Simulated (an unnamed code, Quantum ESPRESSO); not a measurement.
# Angle-resolved view of bilayer H-MoS2, part 4 of 6

Aim: the bands that angle-resolved photoemission would see on bilayer H-MoS2, and the vacuum level.

From the literature, measured:
- Band energy, upper valence subband at Gamma (VB maximum), binding energy against Fermi level (approximate): 1.3 eV (ARPES; MBE-grown, nominal 1.4 ML, bilayer growth on graphene/Ir(111); 20 K; Mixed-thickness sample (1.4 ML total coverage); relative to the substrate-dependent Fermi level). “Narrow photoluminescence peak of epitaxial MoS2 on graphene/Ir(111)”, 2018, arxiv:1809.01886.
- Band energy, splitting of the two upper valence bands at Gamma (interlayer coupling of S pz): 720 meV (static ARPES, 80 eV photons; epitaxial bilayer on Ag(111); 70 K; Bilayer supported on metallic Ag(111), not freestanding). “Momentum-resolved linear dichroism in bilayer MoS2”, 2019, arxiv:1910.01848.
- Band energy, shift of valence band maximum towards Fermi level from monolayer to bilayer: 0.15 eV (spatially resolved valence-band photoemission (XPEEM); APCVD-grown islands on graphite; 20 K; Difference between two island locations on HOPG, from angle-integrated spectra relative to Fermi level; measurement temperature not shown in the passage). “Inter-Layer Coupling Induced Valence Band Edge Shift in Mono- to Few-Layer MoS2”, 2017, pmc:5233980.

The unnamed code and Quantum ESPRESSO 7.5; DFT, PBE, plane-wave PAW, default files, scalar-relativistic (the session's first sound run).

So far, gap on the k-mesh (eV): step 2 (the crystal that the slab is cut from) 0.953.

### 5. The same cell in Quantum ESPRESSO

This step: DFT, PBE, plane waves, ultrasoft GBRV pseudopotentials, scalar-relativistic (Quantum ESPRESSO 7.5).

The main run's cell is run in Quantum ESPRESSO, with other potentials, to see which digits hang on the program.

File scf.in:

```
&control
  calculation = 'scf'
  prefix = 'pes'
  outdir = './tmp'
  pseudo_dir = './pp'
  tprnfor = .true.
/
&system
  ibrav = 0
  nat = 6
  ntyp = 2
  ecutwfc = 40.0
  ecutrho = 200.0
  occupations = 'smearing'
  nbnd = 34
  smearing = 'fd'
  degauss = 0.00147
/
&electrons
  conv_thr = 6e-09
  mixing_beta = 0.3
  electron_maxstep = 120
  mixing_mode = 'local-TF'
/
ATOMIC_SPECIES
S 32.0600 s_pbe_v1.4.uspp.F.UPF
Mo 95.9500 mo_pbe_v1.uspp.F.UPF
CELL_PARAMETERS angstrom
 3.160000000 0.000000000 0.000000000
 -1.580000000 2.736640276 0.000000000
 0.000000000 0.000000000 24.231150000
ATOMIC_POSITIONS crystal
S 0.666666667 0.333333333 0.688259804
Mo 0.333333333 0.666666667 0.623671521
S 0.666666667 0.333333333 0.559243550
S -0.000000000 0.000000000 0.440704271
Mo 0.666666667 0.333333333 0.376197580
S -0.000000000 0.000000000 0.311669469
K_POINTS automatic
12 12 1 0 0 0
```

Started as:

```sh
$ OMP_NUM_THREADS=1 mpirun -n 8 pw.x -nk 8 -in scf.in > scf.out
```

Log:

```text
Program PWSCF v.7.5 starts

     This program is part of the open-source Quantum ESPRESSO suite
     for quantum simulation of materials; please cite
         "P. Giannozzi et al., J. Phys.:Condens. Matter 21 395502 (2009);
         "P. Giannozzi et al., J. Phys.:Condens. Matter 29 465901 (2017);
         "P. Giannozzi et al., J. Chem. Phys. 152 154105 (2020);
          URL
     in publications or presentations arising from this work. More details at

     Parallel version (MPI & OpenMP), running on       8 processor cores
     Number of MPI processes:                 8
     Threads/MPI process:                     1

     MPI processes distributed on     1 nodes
     97244 MiB available memory on the printing compute node when the environment starts

     Current dimensions of program PWSCF are:
     Max number of different atomic species (ntypx) = 10
     Max number of k-points (npk) =  40000
     Max angular momentum in pseudopotentials (lmaxx) =  4
     Message from routine setup:
     using ibrav=0 with symmetry is DISCOURAGED, use correct ibrav instead

     K-points division:     npool     =       8
     Subspace diagonalization in iterative solution of the eigenvalue problem:
     a serial algorithm will be used

     G-vector sticks info
     --------------------
     sticks:   dense  smooth     PW     G-vecs:    dense   smooth      PW
     Sum         499     385    121                67689    48005    8347

     Using Slab Decomposition

     bravais-lattice index     =            0
     lattice parameter (alat)  =       5.9715  a.u.
     unit-cell volume          =    1414.0847 (a.u.)^3
     number of atoms/cell      =            6
     number of atomic types    =            2
     number of electrons       =        52.00
     number of Kohn-Sham states=           34
     kinetic-energy cutoff     =      40.0000  Ry
     charge density cutoff     =     200.0000  Ry
     scf convergence threshold =      6.0E-09
     mixing beta               =       0.3000
     number of iterations used =            8  local-TF  mixing
     Exchange-correlation= SLA  PW   PBE  PBE
                           (   1   4   3   4   0   0   0)

     celldm(1)=   5.971535  celldm(2)=   0.000000  celldm(3)=   0.000000
     celldm(4)=   0.000000  celldm(5)=   0.000000  celldm(6)=   0.000000

     crystal axes: (cart. coord. in units of alat)
               a(1) = (   1.000000   0.000000   0.000000 )
               a(2) = (  -0.500000   0.866025   0.000000 )
               a(3) = (   0.000000   0.000000   7.668085 )

     reciprocal axes: (cart. coord. in units 2 pi/alat)
               b(1) = (  1.000000  0.577350 -0.000000 )
               b(2) = (  0.000000  1.154701  0.000000 )
               b(3) = (  0.000000 -0.000000  0.130411 )

     PseudoPot. # 1 for S  read from file:
     ./pp/s_pbe_v1.4.uspp.F.UPF
     Pseudo is Ultrasoft + core correction, Zval =  6.0
     Generated by new atomic code, or converted to UPF format
     Using radial grid of  907 points,  6 beta functions with:
                l(1) =   0
                l(2) =   0
                l(3) =   1
                l(4) =   1
                l(5) =   2
                l(6) =   2
     Q(r) pseudized with  8 coefficients,  rinner =    1.300   1.300   1.300
                                                       1.300   1.300

     PseudoPot. # 2 for Mo read from file:
     ./pp/mo_pbe_v1.uspp.F.UPF
     Pseudo is Ultrasoft + core correction, Zval = 14.0
     Generated by new atomic code, or converted to UPF format
     Using radial grid of  889 points,  6 beta functions with:
                l(1) =   0
                l(2) =   0
                l(3) =   1
                l(4) =   1
                l(5) =   2
                l(6) =   2
     Q(r) pseudized with  6 coefficients,  rinner =    1.000   1.000   1.000
                                                       1.000   1.000

     atomic species   valence    mass     pseudopotential
     S                 6.00    32.06000     S ( 1.00)
     Mo               14.00    95.95000     Mo( 1.00)

      6 Sym. Ops. (no inversion) found

   Cartesian axes

     site n.     atom                  positions (alat units)
         1        S      tau(   1) = (   0.5000000   0.2886751   5.2776350  )
         2        Mo     tau(   2) = (  -0.0000000   0.5773503   4.7823665  )
         3        S      tau(   3) = (   0.5000000   0.2886751   4.2883273  )
         4        S      tau(   4) = (   0.0000000   0.0000000   3.3793580  )
         5        Mo     tau(   5) = (   0.5000000   0.2886751   2.8847152  )
         6        S      tau(   6) = (   0.0000000   0.0000000   2.3899081  )

     number of k points=    19  Fermi-Dirac smearing, width (Ry)=  0.0015
                       cart. coord. in units 2pi/alat
        k(    1) = (   0.0000000   0.0000000   0.0000000), wk =   0.0138889
        k(    2) = (   0.0000000   0.0962250   0.0000000), wk =   0.0833333
        k(    3) = (   0.0000000   0.1924501   0.0000000), wk =   0.0833333
        k(    4) = (   0.0000000   0.2886751   0.0000000), wk =   0.0833333
        k(    5) = (   0.0000000   0.3849002   0.0000000), wk =   0.0833333
        k(    6) = (   0.0000000   0.4811252   0.0000000), wk =   0.0833333
        k(    7) = (   0.0000000  -0.5773503   0.0000000), wk =   0.0416667
        k(    8) = (   0.0833333   0.1443376   0.0000000), wk =   0.0833333
        k(    9) = (   0.0833333   0.2405626   0.0000000), wk =   0.1666667
        k(   10) = (   0.0833333   0.3367877   0.0000000), wk =   0.1666667
        k(   11) = (   0.0833333   0.4330127   0.0000000), wk =   0.1666667
        k(   12) = (   0.0833333   0.5292377   0.0000000), wk =   0.1666667
        k(   13) = (   0.1666667   0.2886751   0.0000000), wk =   0.0833333
        k(   14) = (   0.1666667   0.3849002   0.0000000), wk =   0.1666667
        k(   15) = (   0.1666667   0.4811252   0.0000000), wk =   0.1666667
        k(   16) = (   0.1666667   0.5773503   0.0000000), wk =   0.0833333
        k(   17) = (   0.2500000   0.4330127   0.0000000), wk =   0.0833333
        k(   18) = (   0.2500000   0.5292377   0.0000000), wk =   0.1666667
        k(   19) = (   0.3333333   0.5773503   0.0000000), wk =   0.0277778

     Dense  grid:    67689 G-vectors     FFT dimensions: (  27,  27, 216)

     Smooth grid:    48005 G-vectors     FFT dimensions: (  25,  25, 192)

     Initial potential from superposition of free atoms

     starting charge      51.9977, renormalised to      52.0000

[...]
total energy              =    -375.45735661 Ry
     estimated scf accuracy    <       0.00000055 Ry

     iteration # 16     ecut=    40.00 Ry     beta= 0.30
     Davidson diagonalization with overlap
     ethr =  1.06E-09,  avg # of iterations =  2.3

     negative rho (up, down):  2.786E-03 0.000E+00

     total energy              =    -375.45735630 Ry
     estimated scf accuracy    <       0.00000098 Ry

     iteration # 17     ecut=    40.00 Ry     beta= 0.30
     Davidson diagonalization with overlap
     ethr =  1.06E-09,  avg # of iterations =  2.3

     negative rho (up, down):  2.778E-03 0.000E+00

     total energy              =    -375.45735649 Ry
     estimated scf accuracy    <       0.00000034 Ry

     iteration # 18     ecut=    40.00 Ry     beta= 0.30
     Davidson diagonalization with overlap
     ethr =  6.46E-10,  avg # of iterations =  1.1

     negative rho (up, down):  2.738E-03 0.000E+00

     total energy              =    -375.45735644 Ry
     estimated scf accuracy    <       0.00000025 Ry

     iteration # 19     ecut=    40.00 Ry     beta= 0.30
     Davidson diagonalization with overlap
     ethr =  4.81E-10,  avg # of iterations =  2.0

     negative rho (up, down):  2.703E-03 0.000E+00

     total energy              =    -375.45735648 Ry
     estimated scf accuracy    <       0.00000008 Ry

     iteration # 20     ecut=    40.00 Ry     beta= 0.30
     Davidson diagonalization with overlap
     ethr =  1.49E-10,  avg # of iterations =  2.0

     negative rho (up, down):  2.712E-03 0.000E+00

     total energy              =    -375.45735647 Ry
     estimated scf accuracy    <       0.00000006 Ry

     iteration # 21     ecut=    40.00 Ry     beta= 0.30
     Davidson diagonalization with overlap
     ethr =  1.11E-10,  avg # of iterations =  2.0

     negative rho (up, down):  2.743E-03 0.000E+00

     total energy              =    -375.45735645 Ry
     estimated scf accuracy    <       0.00000003 Ry

     iteration # 22     ecut=    40.00 Ry     beta= 0.30
     Davidson diagonalization with overlap
     ethr =  6.43E-11,  avg # of iterations =  1.7

     negative rho (up, down):  2.746E-03 0.000E+00

     End of self-consistent calculation

          k = 0.0000 0.0000 0.0000 (  5949 PWs)   bands (ev):

   -58.5237 -58.4516 -32.6729 -32.6009 -32.4408 -32.4408 -32.3688 -32.3688
   -11.9220 -11.7141 -10.6360 -10.3375  -3.6748  -3.0280  -0.2630  -0.2630
    -0.1919  -0.1919  -0.0453   0.8562   0.8562   0.9307   0.9307   1.1406
     2.1344   2.9512   5.1256   5.1256   5.2207   5.2207   5.3873   5.3873
     5.4911   5.4911

          k = 0.0000 0.0962 0.0000 (  5973 PWs)   bands (ev):

   -58.5210 -58.4488 -32.6675 -32.5955 -32.4683 -32.4470 -32.3963 -32.3751
   -11.8163 -11.6092 -10.5874 -10.2976  -3.5568  -2.9114  -0.4982  -0.4266
    -0.3213  -0.1537  -0.0819   0.3616   0.6875   0.7642   1.0350   1.4694
     2.1155   2.7885   5.0216   5.0878   5.1419   5.2066   5.2477   5.3284
     5.3739   5.4441

          k = 0.0000 0.1925 0.0000 (  6005 PWs)   bands (ev):

   -58.5135 -58.4413 -32.6527 -32.5807 -32.5428 -32.4709 -32.4640 -32.3921
   -11.5148 -11.3113 -10.4490 -10.1848  -3.2554  -2.6271  -1.0409  -0.9726
    -0.8341  -0.3364   0.1477   0.2205   0.2971   0.3738   1.0602   1.5258
     1.9618   2.2910   4.6049   4.8449   4.9470   4.9866   5.1127   5.2491
     5.7235   5.8554

          k = 0.0000 0.2887 0.0000 (  6020 PWs)   bands (ev):

   -58.5032 -58.4311 -32.6432 -32.6324 -32.5713 -32.5604 -32.4871 -32.4152
   -11.0656 -10.8720 -10.2437 -10.0207  -2.9856  -2.4894  -1.5723  -1.4709
    -1.3262  -1.0363  -0.1540  -0.0676   0.5744   0.6585   0.8088   1.2487
     1.5759   1.7108   4.3858   4.6843   4.8102   4.8452   5.2690   5.6342
     6.1236   6.3047

          k = 0.0000 0.3849 0.0000 (  6018 PWs)   bands (ev):

[...]
6.3993   6.6372

          k = 0.0000 0.4811 0.0000 (  6026 PWs)   bands (ev):

[...]
6.5396   6.8210

          k = 0.0000-0.5774 0.0000 (  6028 PWs)   bands (ev):

[...]
6.5799   6.8773

          k = 0.0833 0.1443 0.0000 (  5998 PWs)   bands (ev):

[...]
5.6730   5.7706

          k = 0.0833 0.2406 0.0000 (  6016 PWs)   bands (ev):

[...]
6.1545   6.2484

          k = 0.0833 0.3368 0.0000 (  6033 PWs)   bands (ev):

[...]
6.5196   6.6140

          k = 0.0833 0.4330 0.0000 (  6036 PWs)   bands (ev):

[...]
6.6597   6.7476

          k = 0.0833 0.5292 0.0000 (  6061 PWs)   bands (ev):

[...]
6.5719   6.6923

          k = 0.1667 0.2887 0.0000 (  6018 PWs)   bands (ev):

[...]
6.6128   6.6728

          k = 0.1667 0.3849 0.0000 (  6051 PWs)   bands (ev):

[...]
6.8515   6.8946

          k = 0.1667 0.4811 0.0000 (  6076 PWs)   bands (ev):

[...]
6.8353   6.9632

          k = 0.1667 0.5774 0.0000 (  6074 PWs)   bands (ev):

[...]
6.7756   6.9580

          k = 0.2500 0.4330 0.0000 (  6086 PWs)   bands (ev):

[...]
7.0496   7.0985

          k = 0.2500 0.5292 0.0000 (  6083 PWs)   bands (ev):

   -58.4788 -58.4067 -32.7712 -32.6993 -32.6490 -32.5843 -32.5770 -32.5123
    -9.7305  -9.6445  -9.6081  -9.5409  -3.0179  -2.9566  -2.7610  -2.6342
    -1.6236  -1.4132  -1.0296  -0.8608  -0.7085  -0.5882   0.3045   0.4536
     2.1329   2.2210   4.3072   4.3994   5.3957   5.4583   5.7166   5.8894
     7.1519   7.2401

          k = 0.3333 0.5774 0.0000 (  6138 PWs)   bands (ev):

   -58.4775 -58.4053 -32.7413 -32.6956 -32.6694 -32.6237 -32.5816 -32.5096
    -9.6349  -9.5737  -9.5685  -9.4977  -3.1572  -3.0968  -2.3673  -2.2629
    -1.7997  -1.7809  -1.2496  -1.1970  -0.5793  -0.5160   0.1145   0.2817
     2.3283   2.4117   4.0844   4.1534   5.3457   5.3535   5.9874   6.0568
     7.3278   7.3518

     the Fermi energy is     3.4096 ev

!    total energy              =    -375.45735646 Ry
     estimated scf accuracy    <          2.7E-09 Ry
     smearing contrib. (-TS)   =      -0.00000000 Ry
     internal energy E=F+TS    =    -375.45735646 Ry

     The total energy is F=E-TS. E is the sum of the following terms:
     one-electron contribution =   -2591.19762095 Ry
     hartree contribution      =    1302.79267829 Ry
     xc contribution           =     -72.63967158 Ry
     ewald contribution        =     985.58725778 Ry

     convergence has been achieved in  22 iterations

     negative rho (up, down):  2.746E-03 0.000E+00

     Forces acting on atoms (cartesian axes, Ry/au):

     atom    1 type  1   force =     0.00000000    0.00000000    0.00421197
     atom    2 type  2   force =     0.00000000   -0.00000000    0.00317763
     atom    3 type  1   force =     0.00000000   -0.00000000    0.00144865
     atom    4 type  1   force =     0.00000000   -0.00000000   -0.00190377
     atom    5 type  2   force =     0.00000000    0.00000000   -0.00241583
     atom    6 type  1   force =     0.00000000   -0.00000000   -0.00451865

     Total force =     0.007734     Total SCF correction =     0.000253

     XML data file, charge density, pseudopotentials, collected wavefunctions

     Called by init_run:

     Called by electrons:

     Called by c_bands:

     Called by *egterg:

     Called by h_psi:

     General routines

     Parallel routines

=------------------------------------------------------------------------------=
   JOB DONE.
=------------------------------------------------------------------------------=
```

Hardware: 8 MPI ranks of AMD EPYC 7B13 (Zen 3), shared host.

Numbers from this step:

| Quantity | Value |
| --- | --- |
| free energy | -5108.3576 eV |
| Fermi energy | 3.410 eV |
| gap on the k-mesh | 1.133 eV |

### 6. Quantum ESPRESSO: planar potential

pp.x writes the bare plus Hartree potential and average.x takes its planar mean, whose flat part in the vacuum is the vacuum level.

File pp.in:

```
&inputpp
  prefix = 'pes'
  outdir = './tmp'
  filplot = 'v.dat'
  plot_num = 11
/
```

File average.in:

```
1
v.dat
1.0
400
3
3.779
```

Started as:

```sh
$ OMP_NUM_THREADS=1 pp.x -in pp.in > pp.out
$ OMP_NUM_THREADS=1 average.x < average.in > average.out
```

Log:

```text
[banner, memory and clock lines left out]
Program POST-PROC v.7.5 starts

          URL

     ./tmp/pes.save/

     IMPORTANT: XC functional enforced from input :
     Exchange-correlation= PBE
                           (   1   4   3   4   0   0   0)
     Any further DFT definition will be discarded
     Please, verify this is what you really want

     G-vector sticks info

     negative rho (up, down):  2.746E-03 0.000E+00

     Calling punch_plot, plot_num =  11
     Writing data to file  v.dat
     Message from routine chdens:
     namelist plot not found or invalid, exiting
```

The planar mean, electrostatic potential oscillates, so the rows of the table below give means over windows of 1.94 Å about each position, cut where the curve ends. Its maxima inside the range that stand out by 2 % of the span (Å: eV): 8.2: -6.79, 10.0: -6.82, 12.1: 3.77, 14.2: -6.78, 16.0: -6.69. Its minima: 7.6: -14.6, 9.1: -28.5, 10.7: -14.6, 13.6: -14.5, 15.1: -28.4, 16.7: -14.5.

From the Fermi level. Table of planar mean, electrostatic potential by z; means over each step:

| z (Å) | planar mean, electrostatic potential (eV) |
| --- | --- |
| 0.97 | 4.89 |
| 2.91 | 4.88 |
| 4.85 | 4.83 |
| 6.79 | -2.96 |
| 8.73 | -16.8 |
| 10.67 | -8.21 |
| 12.61 | -1.60 |
| 14.55 | -16.6 |
| 16.49 | -9.59 |
| 18.43 | 4.21 |
| 20.37 | 4.92 |
| 22.31 | 4.91 |

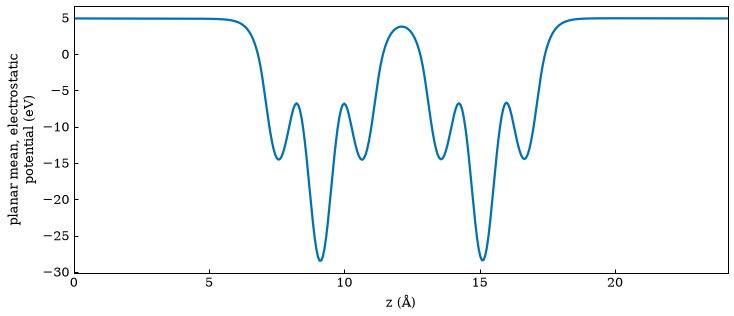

Planar mean, electrostatic potential against z.

(Continued in part 5 of 6.)

[Logs are printed without paths, hosts, clocks, repeated set-up lines and the standing remarks that a program may print on its own settings, such as how far it seeks lower states.]

[Hosts, paths, dates, database ids (printed as entryN), source tags and the programs' standing remarks are cut or masked in the printed files.]

[Maps of the electrostatic potential energy from the unnamed code leave out the sawtooth potential of an applied field or a dipole correction, so their vacuum need not be flat; work functions include it.]
